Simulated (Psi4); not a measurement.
# C2H5F (SMILES CCF): HSE06/aug-cc-pVDZ

What is the energy change on altering one bond length of C2H5F at HSE06/aug-cc-pVDZ? The job is set up through a Python script.

Program for the calculation: Psi4 1.11.

8 further runs of the same task are left out: 8 set aside as unsound or not needed.

**Measured values to compare with.**

From NIST CCCBDB, for the gas: dipole moment 1.96 D.

The results are compared with them further down.

**1. The system as given**

The species is C2H5F (8 atoms), meant as a singlet with charge 0. SMILES: `CCF`. The shape is that of a PBE0-D4/def2-TZVP optimisation.

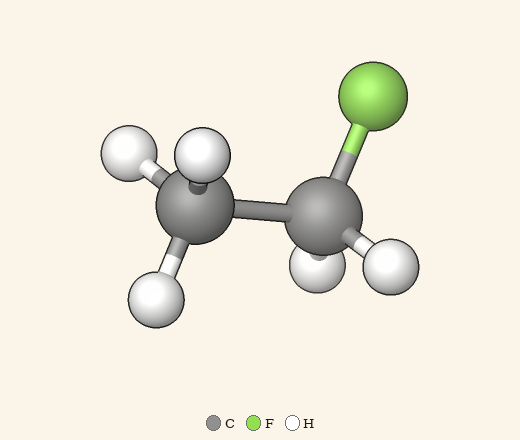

Viewed from a chosen angle; carbon grey, fluorine green, hydrogen white.

**2. Energy and forces at HSE06/aug-cc-pVDZ**

File job.py:

```python
import psi4

psi4.set_memory('1600 MB')
psi4.set_num_threads(1)
psi4.core.set_output_file('psi4.out', False)

geom = psi4.geometry("""
0 1
C
C 1 1.503643
F 2 1.386054 1 110.09735
H 1 1.092988 2 109.86921 3 -179.99878
H 1 1.091561 4 108.36245 2 121.1445
H 1 1.091487 5 108.63345 4 -117.53214
H 2 1.094319 3 107.38351 1 121.66408
H 2 1.094351 7 108.64763 3 -115.84888
units angstrom
symmetry c1
no_reorient
no_com
""")

psi4.set_options({
    'basis': 'aug-cc-pVDZ',
    'puream': True,
    'e_convergence': 1e-09,
    'd_convergence': 1e-08,
    'scf_type': 'pk',
    'dft_radial_points': 99,
    'dft_spherical_points': 590,
})

e_tot, wfn = psi4.gradient("hse06", return_wfn=True)
psi4.oeprop(wfn, "MAYER_INDICES", "QUADRUPOLE", "WIBERG_LOWDIN_INDICES")
print('gradient / Eh bohr^-1')
print(e_tot.np.round(6))
print(f'energy = {wfn.energy():.10f} Eh')
```

Launch:

```bash
$ python job.py
```

psi4.out:

```text
[...]
  Running in c1 symmetry.
[...]
  Nuclear repulsion =   79.415965941215816
[...]
  Multiplicity = 1
[...]
  Nalpha       = 13
  Nbeta        = 13
[...]
    Number of basis functions: 114
[...]
   @RKS iter   1:  -178.61468956062751   -2.72370e-01   6.48549e-03 ADIIS/DIIS
[...]
   @RKS iter  11:  -178.90216609992285   -1.04876e-11   1.13866e-09 DIIS
[...]
    Orbital Energies [Eh]
    ---------------------
    Doubly Occupied:
       1A    -24.759149     2A    -10.292004     3A    -10.217834
       4A     -1.209273     5A     -0.776045     6A     -0.636246
       7A     -0.500811     8A     -0.498458     9A     -0.455431
      10A     -0.397366    11A     -0.392262    12A     -0.339591
      13A     -0.329762
[...]
  @RKS Final Energy:  -178.90216609992285
   => Energetics <=
    Nuclear Repulsion Energy =             79.4159659412158163
    One-Electron Energy =                -402.1691712492140027
    Two-Electron Energy =                 161.7027841958343686
    DFT Exchange-Correlation Energy =     -17.8517449877590160
    Empirical Dispersion Energy =           0.0000000000000000
    VV10 Nonlocal Energy =                  0.0000000000000000
    Total Energy =                       -178.9021660999228516
[...]
  -Total Gradient:
     Atom            X                  Y                   Z
    ------   -----------------  -----------------  -----------------
       1        0.000053152942     0.000553011928    -0.001457006135
       2       -0.000036677585    -0.005533144298     0.004168466771
       3        0.000004969752     0.007923638910    -0.003233988066
       4       -0.000000518005    -0.003855812834     0.001102802266
       5        0.003372586470     0.001819230947     0.001448860949
       6       -0.003412783359     0.001841728827     0.001459367117
       7        0.003282782503    -0.001393339834    -0.001742594809
       8       -0.003263507919    -0.001388745687    -0.001743758333
[...]
 Multipole Moments:
 ------------------------------------------------------------------------------------
     Multipole            Electronic (a.u.)      Nuclear  (a.u.)        Total (a.u.)
 ------------------------------------------------------------------------------------
 L = 1.  Multiply by 2.5417464519 to convert [e a0] to [Debye]
 Dipole X            :         -0.0000125            0.0000217            0.0000092
 Dipole Y            :         -3.3443493            4.0207549            0.6764056
 Dipole Z            :          3.5760129           -3.9154307           -0.3394178
 Magnitude           :                                                    0.7567886
 L = 2.  Multiply by 1.3450342976 to convert [e a0^2] to [Debye ang]
 Quadrupole XX       :        -24.8395922           11.2580965          -13.5814957
 Quadrupole XY       :         -0.0002197            0.0001360           -0.0000836
[...]
```

Standard output:

```text
Memory set to   1.490 GiB by Python driver.
  Threads set to 1 by Python driver.
gradient / Eh bohr^-1
[[ 5.300e-05  5.530e-04 -1.457e-03]
 [-3.700e-05 -5.533e-03  4.168e-03]
 [ 5.000e-06  7.924e-03 -3.234e-03]
 [-1.000e-06 -3.856e-03  1.103e-03]
 [ 3.373e-03  1.819e-03  1.449e-03]
 [-3.413e-03  1.842e-03  1.459e-03]
 [ 3.283e-03 -1.393e-03 -1.743e-03]
 [-3.264e-03 -1.389e-03 -1.744e-03]]
energy = -178.9021660999 Eh
```

Run time: 43 s. Hardware: 1 thread of AMD EPYC 9R45 (Zen 5), shared host; peak memory 0.86 GiB.

**3. The distorted shape at the same level**

File run.py:

```python
import psi4

psi4.set_memory(1600000000)
psi4.set_num_threads(1)
psi4.set_output_file('c2h5f.out', False)

m = psi4.geometry("""
C     -0.656833     0.351117     0.183265
C      0.153267    -0.814883     0.678365
F      1.438167    -0.402183     0.994365
H     -1.669033     0.021617    -0.064735
H      0.018600     0.998500    -1.160400
H     -0.725433     1.127217     0.947665
H      0.238867    -1.597283    -0.081935
H     -0.281433    -1.251783     1.582665
symmetry c1
no_reorient
no_com
""")

psi4.set_options({
    'basis': 'aug-cc-pVDZ',
    'reference': 'rks',
    'puream': True,
    'e_convergence': 1e-09,
    'd_convergence': 1e-08,
    'scf_type': 'pk',
    'dft_radial_points': 99,
    'dft_spherical_points': 590,
})

e, wfn = psi4.gradient("hse06", molecule=m, return_wfn=True)
print('gradient / Eh bohr^-1')
print(e.np.round(6))
print(f'energy = {wfn.energy():.10f} Eh')
```

Launch:

```bash
$ python run.py
```

c2h5f.out:

```text
[...]
  Running in c1 symmetry.
[...]
  Nuclear repulsion =   77.849467928533969
[...]
  Multiplicity = 1
[...]
  Nalpha       = 13
  Nbeta        = 13
[...]
    Number of basis functions: 114
[...]
   @RKS iter   1:  -178.47882734236785   -2.70236e-01   6.76274e-03 ADIIS/DIIS
[...]
   @RKS iter  11:  -178.82775551340183   -1.04308e-11   5.03685e-09 DIIS
[...]
    Orbital Energies [Eh]
    ---------------------
    Doubly Occupied:
       1A    -24.762179     2A    -10.300081     3A    -10.262093
       4A     -1.212278     5A     -0.774266     6A     -0.628889
       7A     -0.505171     8A     -0.497493     9A     -0.457977
      10A     -0.401435    11A     -0.358308    12A     -0.344302
      13A     -0.307381
[...]
  @RKS Final Energy:  -178.82775551340183
   => Energetics <=
    Nuclear Repulsion Energy =             77.8494679285339686
    One-Electron Energy =                -398.9448960908894151
    Two-Electron Energy =                 160.0144096780302903
    DFT Exchange-Correlation Energy =     -17.7467370290766517
    Empirical Dispersion Energy =           0.0000000000000000
    VV10 Nonlocal Energy =                  0.0000000000000000
    Total Energy =                       -178.8277555134018257
[...]
 Multipole Moments:
 ------------------------------------------------------------------------------------
     Multipole            Electronic (a.u.)      Nuclear  (a.u.)        Total (a.u.)
 ------------------------------------------------------------------------------------
 L = 1.  Multiply by 2.5417464519 to convert [e a0] to [Debye]
 Dipole X            :        -14.9462374           14.1798907           -0.7663468
 Dipole Y            :         13.1625477          -13.4245672           -0.2620195
 Dipole Z            :        -29.0034013           28.9927924           -0.0106089
 Magnitude           :                                                    0.8099717
[...]
  -Total Gradient:
     Atom            X                  Y                   Z
    ------   -----------------  -----------------  -----------------
       1       -0.030875290997    -0.022547215606     0.055159288835
       2       -0.001426149820    -0.006705518921     0.013827331667
       3       -0.006261690605    -0.000528261235    -0.003221236608
       4        0.001381201411    -0.001156092148     0.008477968999
       5        0.038030294272     0.036031662235    -0.075298730363
       6       -0.004143979106    -0.008026273572     0.003699415835
       7       -0.000320870043     0.002933437226     0.001913777695
       8        0.003626862667    -0.000004943029    -0.004552819466
[...]
```

Standard output:

```text
Memory set to   1.490 GiB by Python driver.
  Threads set to 1 by Python driver.
gradient / Eh bohr^-1
[[-3.0875e-02 -2.2547e-02  5.5159e-02]
 [-1.4260e-03 -6.7060e-03  1.3827e-02]
 [-6.2620e-03 -5.2800e-04 -3.2210e-03]
 [ 1.3810e-03 -1.1560e-03  8.4780e-03]
 [ 3.8030e-02  3.6032e-02 -7.5299e-02]
 [-4.1440e-03 -8.0260e-03  3.6990e-03]
 [-3.2100e-04  2.9330e-03  1.9140e-03]
 [ 3.6270e-03 -5.0000e-06 -4.5530e-03]]
energy = -178.8277555134 Eh
```

Wall time 42 s (1 thread of AMD EPYC 9R45 (Zen 5), shared host); peak memory 0.86 GiB.

**4. Results**

At HSE06/aug-cc-pVDZ:

| quantity | value |
| --- | --- |
| first shape: total energy | -178.90217 Eh |
| first shape: dipole moment | 1.92 D |
| first shape: HOMO energy | -8.97 eV |
| first shape: LUMO energy | -0.24 eV |
| first shape: HOMO–LUMO gap | 8.73 eV |
| first shape: largest force on an atom | 0.440 eV/Å |
| distorted shape: total energy | -178.82776 Eh |
| distorted shape: dipole moment | 2.06 D |
| distorted shape: HOMO energy | -8.36 eV |
| distorted shape: LUMO energy | -1.01 eV |
| distorted shape: HOMO–LUMO gap | 7.36 eV |
| distorted shape: largest force on an atom | 4.717 eV/Å |
| energy change with the C1–H5 bond stretched from 1.092 to 1.637 Å | 2.025 eV |

What this shows: With the C1–H5 bond stretched from 1.092 to 1.637 Å the energy rises by 2.02 eV (195 kJ/mol). The first shape isn't relaxed at this level, so the change isn't measured from a minimum. The largest force (first shape) is 0.44 eV/Å: the shape isn't a stationary point for this species at this level. The measured dipole moment is 1.96 D (NIST CCCBDB); the computed value is 0.04 D (1.9 %) too low.
